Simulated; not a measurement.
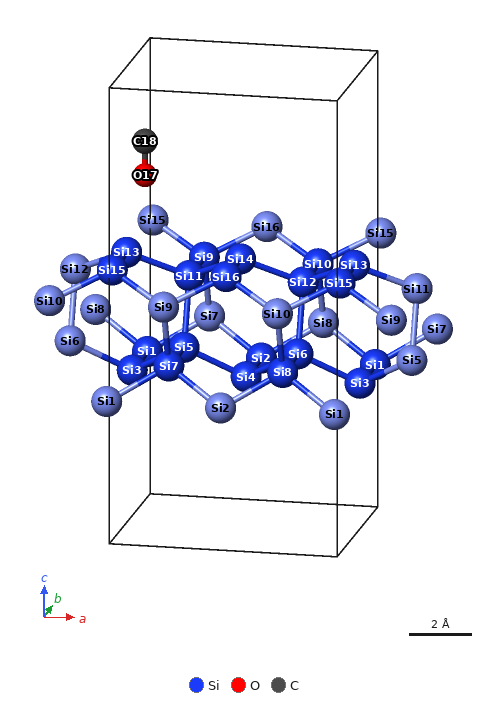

The structure as given in the input (ball-and-stick view of the cell of the calculation, with the vacuum cut short, seen slightly off an axis; neighbours outside the cell are drawn fainter; atoms are numbered from 1 in the order of the input). An atom can appear more than once, as a periodic image.

# Single-point calculation of Si$_{16}$CO

- system: Si$_{16}$CO (slab, 18 atoms in the cell)
- method: DFT PBE+D3(BJ), scalar-relativistic, plane waves, PAW, PAW set soft_1, no spin polarisation

The structure derives from a Materials Project entry. Figures and captions count atoms from 1; the log counts them from 0 in places.

### Input
```yaml
crystal:
  lattice:
    - [7.6310340394, 0.0, 0.0]
    - [0.0, 6.3129357895, 0.0]
    - [0.0, 0.0, 23.0818711397]
  atoms:
    - { symbol: Si, position: [0.0, 0.9369021388, 0.1732961759] }
    - { symbol: Si, position: [0.5, 0.9369021388, 0.1732961759] }
    - { symbol: Si, position: [0.0, 0.5630978612, 0.1732961759] }
    - { symbol: Si, position: [0.5, 0.5630978612, 0.1732961759] }
    - { symbol: Si, position: [0.25, 0.4369021388, 0.2210152226] }
    - { symbol: Si, position: [0.75, 0.4369021388, 0.2210152226] }
    - { symbol: Si, position: [0.25, 0.0630978612, 0.2210152226] }
    - { symbol: Si, position: [0.75, 0.0630978612, 0.2210152226] }
    - { symbol: Si, position: [0.25, 0.9332664454, 0.3170352467] }
    - { symbol: Si, position: [0.75, 0.9332664454, 0.3170352467] }
    - { symbol: Si, position: [0.25, 0.5667335546, 0.3170352467] }
    - { symbol: Si, position: [0.75, 0.5667335546, 0.3170352467] }
    - { symbol: Si, position: [0.0, 0.4266292815, 0.3566379472] }
    - { symbol: Si, position: [0.5, 0.4266292815, 0.3566379472] }
    - { symbol: Si, position: [0.0, 0.0733707185, 0.3566379472] }
    - { symbol: Si, position: [0.5, 0.0733707185, 0.3566379472] }
    - { symbol: O, position: [0.125, 1.1766292815, 0.4909424834] }
    - { symbol: C, position: [0.125, 1.1766292815, 0.540765134] }
basis:
  ecutwfc: 420
kpoints:
  mp_grid: { grid: [4, 4, 1] }
hamiltonian:
  xc: pbe
  pseudopotentials: { kind: paw, paw: { folder: soft_1 } }
  dispersion: d3bj
scf:
  occupations: { method: gaussian, width: 0.05 }
output:
  forces: true
  eigenvalues: true
  write_density: true
  write_potential: true
  elf: true
  volumetric_format: npy
efield:
  axis: 3
  dipole_correction: true
  ramp_width: 0.04
```

Run as:
```bash
dft run input.yaml --threads 1 --pin off --max-ram 3072MiB --backend cpu --events-out ev --progress --plain --runs-dir out
```

### The program's output
```
Engine: dft, aarch64-unknown-linux-gnu
Pseudopotentials: kind: paw
Pseudopotential: Si, paw, valence charge 4, recommended cutoff 420 eV (normal), [file]
Pseudopotential: O, paw, valence charge 6, recommended cutoff 420 eV (normal), [file]
Pseudopotential: C, paw, valence charge 4, recommended cutoff 420 eV (normal), [file]
Functional definition: PBE
  parameter kappa = 0.804
  parameter beta = 0.06672455060314922
  exchange = pbe_x(kappa = kappa, mu = beta*pi^2/3)
  correlation = pbe_c(beta = beta)
Crystal: 18 atoms, lattice volume = 1111.951 Å³
Basis set: ecut = 420 eV, 21793 PW (Γ), exchange–correlation on 108×90×320 points (8 copies of the dense FFT grid, shifted against one another)
Bands: 55, of which v1, the nominal top of the filled ones, is band 37 counted from 1 (36 counted from 0)
Symmetry: 1 space group operations
Space group: P1 (ITA 1), of the structure as read, at distance tolerance 1.0e-4 Å
k-points: 10 of 16 (time reversal used)
Non-local potential: Si, projectors of the file, l = 0: 2, l = 1: 2, l = 2: 1
Non-local potential: O, projectors of the file, l = 0: 2, l = 1: 2, l = 2: 1
Non-local potential: C, projectors of the file, l = 0: 2, l = 1: 2, l = 2: 1
PAW form: soft (Blöchl's): semilocal exchange-correlation on the pseudo side does not see the compensation charge
PAW one-centre angular grid: Si, 110 points (default); XC on 64 Gauss nodes
PAW one-centre angular grid: O, 110 points (default); XC on 64 Gauss nodes
PAW one-centre angular grid: C, 110 points (default); XC on 64 Gauss nodes
Initial wavefunctions: pseudopotential atomic-orbital guess
Functional: x = pbe(κ = 0.804, μ = 0.2195149727645171), c = pbe(β = 0.06672455060314922)
SCF iter   1: F=—  HF=-10988.987012 eV  |F-HF|=—  |Δ(HF+E_count)|=         —  Δρ=3.03e-2  dr2=1.23e1  ethr=3.10e-3  p=-0.000 e·Å  D=-5.81e-8 V/Å  ΔV_dip=0.00 eV  dr2_dipole=1.71e-3  V_vac-E_F(+/−)=6.14/6.14 eV  ⟨swp⟩=9.3  Hψ=3456  notcnv=0  defer=25
efield: sawtooth ramp at fractional position 0.8370 (placed from the atoms, in the widest stretch of the axis that holds none; the zero of the levels goes with the place), width 0.0400; the density the first Hamiltonian is built on has a dipole p = -0.000 e·Å; the dipole correction subtracts the counter field D = -5.81e-8 V/Å, which shifts the + side's vacuum level by +0.00 eV against the − side's; the planar-averaged density in the ramp window peaks in size at 2.6e-7 e/Å³
preconditioner: auto → LDOS  [metal: Δε(μ)=0.076 eV  Ē_g=7.772 eV  σ=0.050 eV  W_gap=0.50  n_scr=102 (ndim 8)  ℏωp=9.4 eV  f_vac=0.569  D(μ)=4.33/eV (n_scr^D=8)  β→1.0]
SCF iter   2: F=—  HF=-10988.388944 eV  |F-HF|=—  |Δ(HF+E_count)|=   5.98e-1  Δρ=3.36e-2  dr2=1.32e1  ethr=3.10e-3  p=0.269 e·Å  D=4.37e-2 V/Å  ΔV_dip=-1.01 eV  dr2_dipole=3.50e-1  V_vac-E_F(+/−)=3.58/4.58 eV  ⟨swp⟩=4.1  Hψ=1566  notcnv=0  defer=117
SCF iter   3: F=—  HF=-10987.115297 eV  |F-HF|=—  |Δ(HF+E_count)|=    1.27e0  Δρ=2.23e-2  dr2=5.72e0  ethr=3.10e-3  p=-0.177 e·Å  D=-2.88e-2 V/Å  ΔV_dip=0.66 eV  dr2_dipole=3.93e-2  V_vac-E_F(+/−)=5.78/5.12 eV  ⟨swp⟩=3.1  Hψ=1503  notcnv=0  defer=119
SCF iter   4: F=—  HF=-10985.941665 eV  |F-HF|=—  |Δ(HF+E_count)|=    1.17e0  Δρ=7.12e-3  dr2=7.00e-1  ethr=3.10e-3  p=-0.054 e·Å  D=-8.75e-3 V/Å  ΔV_dip=0.20 eV  dr2_dipole=1.36e-2  V_vac-E_F(+/−)=5.15/4.94 eV  ⟨swp⟩=2.1  Hψ=880  notcnv=0  defer=121
SCF iter   5: F=—  HF=-10985.796228 eV  |F-HF|=—  |Δ(HF+E_count)|=   1.45e-1  Δρ=1.46e-3  dr2=2.97e-2  ethr=9.46e-4  p=0.014 e·Å  D=2.32e-3 V/Å  ΔV_dip=-0.05 eV  dr2_dipole=1.54e-4  V_vac-E_F(+/−)=4.76/4.81 eV  ⟨swp⟩=2.8  Hψ=1091  notcnv=0  defer=118
SCF iter   6: F=—  HF=-10985.792106 eV  |F-HF|=—  |Δ(HF+E_count)|=   4.12e-3  Δρ=2.24e-4  dr2=1.23e-3  ethr=4.01e-5  p=0.031 e·Å  D=5.12e-3 V/Å  ΔV_dip=-0.12 eV  dr2_dipole=3.97e-7  V_vac-E_F(+/−)=4.64/4.76 eV  ⟨swp⟩=2.0  Hψ=806  notcnv=0  defer=120
SCF iter   7: F=—  HF=-10985.792394 eV  |F-HF|=—  |Δ(HF+E_count)|=   2.88e-4  Δρ=8.56e-5  dr2=1.32e-4  ethr=1.67e-6  p=0.031 e·Å  D=5.05e-3 V/Å  ΔV_dip=-0.12 eV  dr2_dipole=3.31e-6  V_vac-E_F(+/−)=4.62/4.74 eV  ⟨swp⟩=2.6  Hψ=727  notcnv=0  defer=120
SCF iter   8: F=—  HF=-10985.792442 eV  |F-HF|=—  |Δ(HF+E_count)|=   4.83e-5  Δρ=3.61e-5  dr2=3.97e-5  ethr=1.78e-7  p=0.029 e·Å  D=4.76e-3 V/Å  ΔV_dip=-0.11 eV  dr2_dipole=1.63e-7  V_vac-E_F(+/−)=4.62/4.73 eV  ⟨swp⟩=2.1  Hψ=754  notcnv=0  defer=120
SCF iter   9: F=—  HF=-10985.792444 eV  |F-HF|=—  |Δ(HF+E_count)|=   1.85e-6  Δρ=1.26e-5  dr2=2.94e-6  ethr=5.37e-8  p=0.029 e·Å  D=4.68e-3 V/Å  ΔV_dip=-0.11 eV  dr2_dipole=8.75e-9  V_vac-E_F(+/−)=4.62/4.73 eV  ⟨swp⟩=2.0  Hψ=733  notcnv=0  defer=120
SCF iter  10: F=—  HF=-10985.792446 eV  |F-HF|=—  |Δ(HF+E_count)|=   1.91e-6  Δρ=6.54e-6  dr2=6.65e-7  ethr=3.98e-9  p=0.028 e·Å  D=4.62e-3 V/Å  ΔV_dip=-0.11 eV  dr2_dipole=1.98e-8  V_vac-E_F(+/−)=4.62/4.73 eV  ⟨swp⟩=2.0  Hψ=800  notcnv=0  defer=120
SCF iter  11: F=-10985.792446 eV  HF=-10985.792446 eV  |F-HF|=1.31e-8  |Δ(HF+E_count)|=   7.08e-8  Δρ=1.32e-6  dr2=3.27e-8  ethr=1.35e-10  p=0.028 e·Å  D=4.62e-3 V/Å  ΔV_dip=-0.11 eV  dr2_dipole=9.30e-10  V_vac-E_F(+/−)=4.62/4.73 eV  ⟨swp⟩=27.4  Hψ=6656  notcnv=0
SCF 1 converged in 11 iterations: F = -10985.792446 eV  dr2 = 3.27e-8
  greatest PAW one-centre occupation: 0.892 electrons in one spin orbital (limit 2), on the O atom at site 16 (counted from 0), in its partial waves of l = 0
```

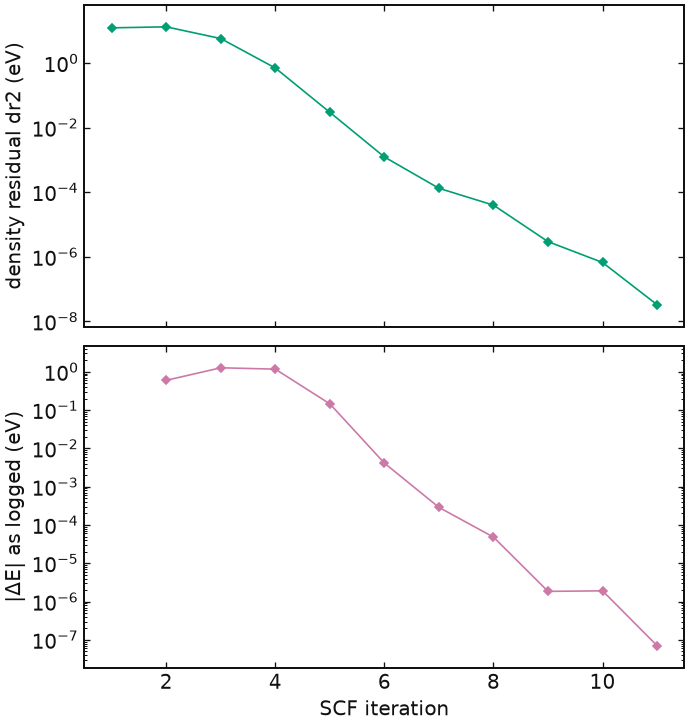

Convergence of the self-consistent field: density residual dr2 and size of the energy change against the SCF iteration. The residual falls almost steadily, with no more than small rises.

```
WARN: The output density's exchange-correlation potential varies sharply where the density is thin. Do not read a vacuum level from v_tot or v_xc, or from such a field of the output density. On a cell that repeats whose density bears no net charge and no dipole along the vacuum's axis use v_es (v_loc + v_h of the components); under efield.dipole_correction with no amplitude use v_es + v_field, which holds any external_charges[].barrier, or the levels of the report's work_function block, which leave it out; under a non-zero efield.amplitude the vacuum is tilted and has no level; on a cell that repeats and bears such a dipole with no correction it is tilted too, and efield.dipole_correction with no amplitude gives each side of its ramp a level where efield: is served; in a cell that repeats whose density bears a net charge (total_charge, or a fill off its count) it is curved and has none; of a slab under crystal.periodic whose density bears no net charge use v_es, which has a level on each side, short of where the two are joined; of another it falls or rises all the way out and has none; of a slab beside external_charges read slab_vacuum_level instead, which it has where they leave it neutral. The grid or the basis barely resolves most such structure, and the values can differ between equally converged runs; as a rule a tighter scf.convergence.dr2_threshold does not remove it. Where the density itself ripples (under the LDA too) a higher basis.ecutwfc lessens it. The files hold the spikes' plane waves up to the density's cutoff. Files: v_tot_of_output_density and the like, and their columns of v_z.tsv (output.write_potential); v_xc_of_output_density and the like, and their columns of v_comp_z.tsv (output.write_potential_components). Measured: with its Gaussian average of σ = 0.25 Å subtracted twice, the exchange-correlation potential is over 0.1 eV at 2033 of the grid points where the equally averaged density (valence and model cores) is under 1e-3 e/Å³, and 0.779 eV at the most among them, at an averaged density of 1.8e-4 e/Å³. The input density's (outcome.potential() and, of a run that writes arrays, v_tot and v_xc) is over 0.1 eV, so measured, at 2032 points of its own thin density, 0.779 eV at the most. See output.write_potential in the manual, Limitations
SCF converged after 11 iterations
Free energy (F): -10985.792446 eV
Harris-Foulkes:  -10985.792446 eV  (|F-HF|=1.31e-8)
Internal energy: -10985.787736 eV  (E = F + TS)
E sigma→0 (E₀):  -10985.790091 eV
Entropy (-TS):   -0.004710 eV (-0.262 meV/atom)
Fermi energy:    -1.314312 eV
Dipole field:    D = 0.004640 V/Å  (p = 0.028516 e·Å, saw-weighted, corrected)
Work function:   Φ+ = 4.6186 eV   Φ− = 4.7258 eV
Levels:          The Fermi level and band energies are counted from a zero that moves with the ramp; work functions are not
--- Per-component energies (eV) ---
  E_band       = -512.869980
  E_kinetic    = 881.657515
  E_local      = -17428.554845  (includes V_loc(G=0)·N_el)
  E_nonlocal   = 444.696564
  E_hartree    = 8278.812260
  E_xc         = -1008.767299
  E_vxc        = -894.723806  (∫ρ·V_xc dr)
  E_paw        = -8445.346814  (= ΣΔE_a)
  E_vpaw       = -74.016357  (= ΣTr[D̂ρ^β])
  E_aug_tail   = 0.001395  (compensation charges beyond the density's cutoff)
  E_efield     = 0.000066  (sawtooth field / dipole correction)
  E_vefield    = 0.452547  (∫n·V_field dr)
  E_ewald      = 6295.991782
  E_disp       = -4.278361  (pairwise vdW)
  E_smearing   = -0.004710  (= −TS)
  E_closure    = 0.000000  (closes the sum)
  Σ components = -10985.792446   (vs F -10985.792446, Δ=0.00e0)
--- Forces (eV/Å), atoms counted from 1 ---
  atom   1  Si    -0.00040047    -0.77768043     0.62220904
  atom   2  Si     0.00170718    -0.76922653     0.61169356
  atom   3  Si     0.00023449     0.77657212     0.62326040
  atom   4  Si    -0.00253343     0.77251990     0.62529371
  atom   5  Si     0.00333217     0.01294846    -0.59428491
  atom   6  Si    -0.00489000     0.01332102    -0.59446549
  atom   7  Si    -0.00202000    -0.00990317    -0.58921012
  atom   8  Si    -0.00109886    -0.01174979    -0.59126926
  atom   9  Si    -0.00386184    -0.00837596     0.00904957
  atom  10  Si     0.00440979    -0.00284799    -0.00524599
  atom  11  Si    -0.00929699    -0.00174265    -0.00230643
  atom  12  Si     0.01341537    -0.00528153    -0.00823146
  atom  13  Si    -0.03009407    -0.02020791    -0.05739915
  atom  14  Si     0.00104873    -0.06874000    -0.02065439
  atom  15  Si    -0.04582483     0.04186327    -0.14657433
  atom  16  Si    -0.00005530     0.06859841    -0.01423201
  atom  17  O      0.09109898    -0.01147109     1.62345948
  atom  18  C     -0.01518256     0.00140447    -1.49120750
  max |Σ_I F_I| component: 1.15e-4 eV/Å
--- Band table (eV; the first three rows and the last of 10) ---
  k-point 0: bands = ["-25.9161", "-12.9842", "-11.6741", "-11.2908", "-11.0866", "-10.6150", "-10.3570", "-9.7055", "-9.3082", "-9.2224", "-8.8888", "-8.5822", "-8.5532", "-8.5357", "-8.1496", "-7.6915", "-7.0373", "-6.6974", "-5.9609", "-5.7341", "-5.6055", "-5.3090", "-5.1308", "-4.7456", "-4.6721", "-3.9853", "-3.9641", "-3.7717", "-2.9906", "-2.9587", "-2.6647", "-2.5715", "-2.3570", "-2.2123", "-1.9173", "-1.4232", "-1.3891", "-1.2609", "-1.0281", "-0.1249", "0.1372", "0.3865", "0.7457", "0.8492", "0.9546", "1.0046", "1.2485", "1.7262", "1.7371", "1.7474", "1.7732", "1.8847", "2.1394", "2.1952", "2.5338"]
  k-point 1: bands = ["-25.9161", "-12.7819", "-11.4839", "-11.2895", "-11.1101", "-11.0701", "-10.2431", "-10.0083", "-9.7992", "-9.6189", "-8.6591", "-8.5565", "-8.5484", "-8.0628", "-7.7595", "-7.5583", "-7.2467", "-7.2411", "-5.9586", "-5.7873", "-5.0268", "-4.9753", "-4.6725", "-4.5488", "-4.0574", "-3.8193", "-3.4533", "-3.3779", "-3.3448", "-3.2823", "-2.8314", "-2.7131", "-2.4117", "-2.3894", "-2.0643", "-1.7685", "-1.4795", "-1.3684", "-0.9953", "-0.3809", "0.0378", "0.2461", "0.3777", "0.6858", "0.8937", "0.9120", "1.0441", "1.1147", "1.5868", "1.7407", "1.8687", "1.9655", "2.1571", "2.2379", "2.5052"]
  k-point 2: bands = ["-25.9161", "-12.2274", "-12.1496", "-11.1246", "-10.9105", "-10.8444", "-10.6492", "-10.4766", "-10.0894", "-9.5396", "-8.5599", "-8.5500", "-8.3131", "-8.1779", "-8.0341", "-7.9746", "-6.8976", "-6.7908", "-5.9447", "-5.3610", "-5.3259", "-4.0653", "-4.0330", "-3.9872", "-3.7040", "-3.6659", "-3.6464", "-3.6162", "-3.3883", "-3.3456", "-3.3086", "-2.4875", "-2.3990", "-2.3542", "-2.3037", "-2.2871", "-1.8464", "-1.0798", "-0.8829", "-0.5652", "-0.3571", "0.3520", "0.5311", "0.5594", "0.6909", "0.7922", "0.8683", "0.9037", "0.9509", "1.0335", "1.1418", "1.7517", "1.7650", "1.8407", "1.8996"]
  k-point 9: bands = ["-25.9161", "-11.6988", "-11.6836", "-11.6305", "-11.6281", "-11.0864", "-10.4554", "-10.4354", "-10.3181", "-10.3164", "-8.5574", "-8.5512", "-7.4409", "-7.4383", "-7.3083", "-7.3074", "-6.0810", "-6.0796", "-6.0204", "-6.0034", "-5.9304", "-4.7804", "-4.7617", "-4.5851", "-4.5837", "-3.9733", "-3.9716", "-3.8419", "-3.8402", "-3.3276", "-3.3259", "-3.2243", "-3.2222", "-1.9859", "-1.9327", "-1.7804", "-1.7782", "-1.0371", "-1.0336", "-0.8056", "-0.8009", "0.8716", "0.9009", "1.0802", "1.0929", "1.1593", "1.1642", "2.0351", "2.0608", "2.0617", "2.1021", "2.7348", "2.7380", "2.9705", "3.0251"]
```

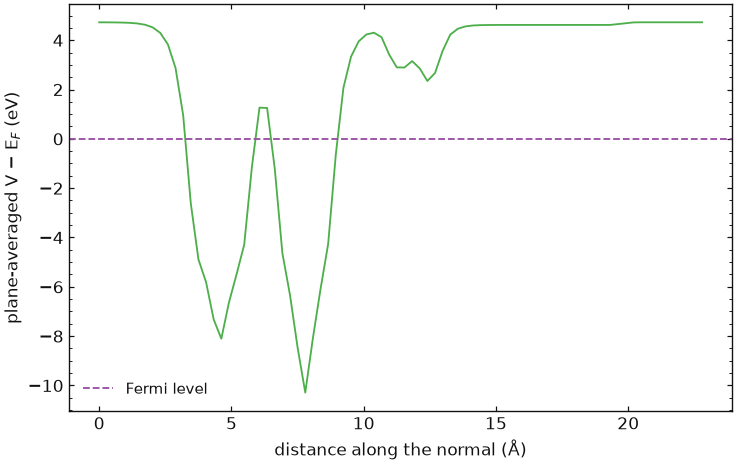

Plane average of the electrostatic potential energy of an electron across the cell, from the Fermi level. The vacuum level lies 4.62 eV above the Fermi level on the upper side and 4.73 eV on the lower.

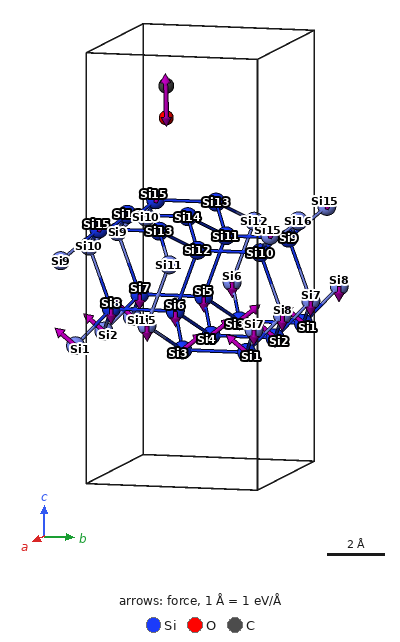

Forces on the atoms as pink arrows (ball-and-stick view of the cell of the calculation, with the vacuum cut short, seen slightly off an axis; neighbours outside the cell are drawn fainter; atoms are numbered from 1 in the order of the input); the smallest are left out. The largest act on O17 (1.63 eV/Å); C18 (1.49 eV/Å); Si1, Si3 (1.00 eV/Å); Si4 (0.99 eV/Å), among others. The geometry is not a stationary point of this energy.

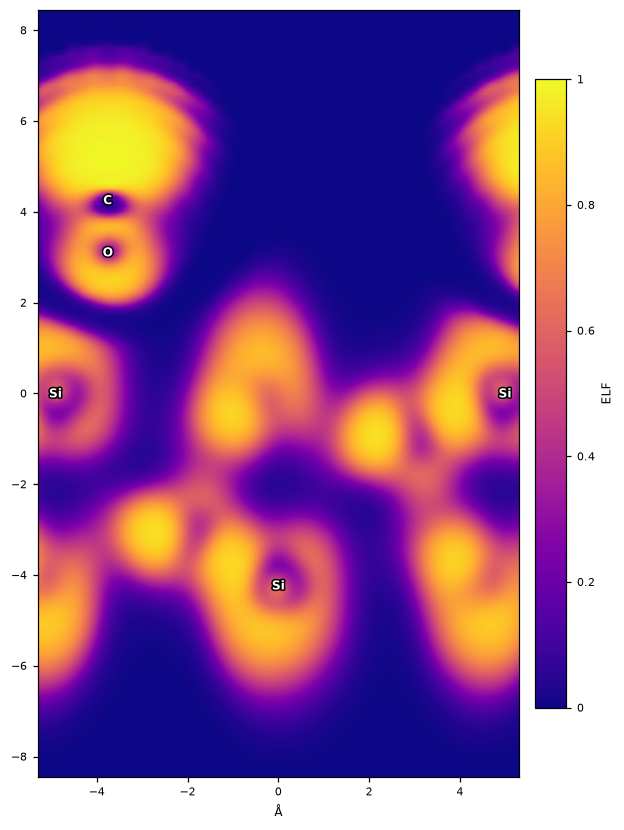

ELF on the (11̄0) plane of the calculation cell, a cut from vacuum to vacuum. The section cuts through Si, O and C sites. C–O (1.15 Å): the ELF peaks at about 0.85 between the atoms (inside overlapping PAW spheres, so only a guide); a double or triple bond. The fields are those of the smooth PAW valence density.

### Key numbers

```tsv
quantity	value
outcome	converged
electrons treated	74
free energy	−10985.7924 eV
work function, top face	4.62 eV
work function, bottom face	4.73 eV
Fermi energy	−1.314 eV
gap on the k-point mesh	none (metallic)
work function (upper face)	4.62 eV
largest force (length of the vector)	1.626 eV/Å
hardware	1 thread of Arm Neoverse V2, 24 GiB of memory available, shared host
wall time	86 s
peak memory	1.1 GiB
```

### Notes

The program warns: the exchange-correlation potential is rough where the density is thin.
